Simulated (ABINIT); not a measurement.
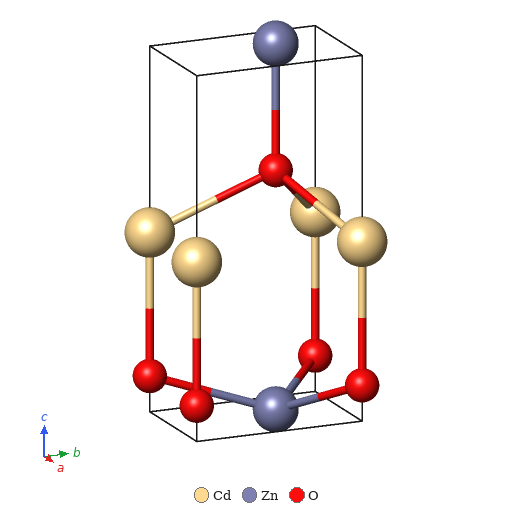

System: ZnCdO₂, space group P3m1 (No. 156). The picture shows the conventional cell.

Starting cell:
```
Cd Zn O
1.0
     3.44643    0.00000    0.00000
    -1.72322    2.98470    0.00000
     0.00000    0.00000    5.70527
Cd Zn O
1 1 2
Direct
  0.66667 0.33333 0.49044
  0.00000 0.00000 0.99694
  0.00000 0.00000 0.65063
  0.66667 0.33333 0.09799
```

Computed with ABINIT 10.8.3: plane-wave DFT, no spin polarisation; energies at scaled volumes of the given cell, shape and fractions fixed, counted from the fit's minimum, third-order Birch-Murnaghan fit. Level: PBEsol.

k mesh 9×9×5; occupations Fermi–Dirac; smearing width 0.05 eV; potentials PseudoDojo NC SR PBEsol v0.4.1 standard; wave cutoff 1388 eV.

What does the calculation give for the energy against volume? The volume takes the values 13.79, 14.09, 14.38, 14.67, 14.97, 15.26, 15.55 Å³/atom.

A third-order Birch–Murnaghan fit gives V0 = 13.81 Å³/atom, B0 = 124 GPa and B′ = 4.6. The energy rises from 0.01 meV/atom at volume 13.79 Å³/atom to 67.94 meV/atom at 15.55 Å³/atom.

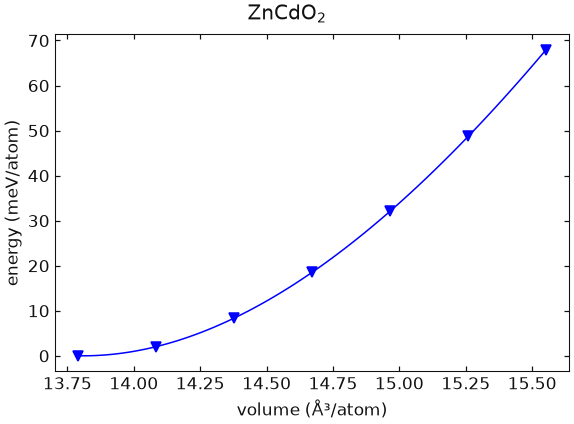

Limits of the calculation: the fit and the printed pressures don't fully agree, or the minimum lies near the end of the range; pressures at fixed basis lie under the slope of the energies; shape and atomic fractions are frozen while scaling, which makes layered, chain and framework solids too stiff.

Run time: the PBEsol equation of state behind this (4 atoms in its input) needed 18 min of wall time on 4 MPI ranks of Intel Xeon 6975P-C (Granite Rapids). The command was `mpirun --bind-to none -np 4 abinit run.abi > log 2>&1`. The host was shared, so the time is rough.
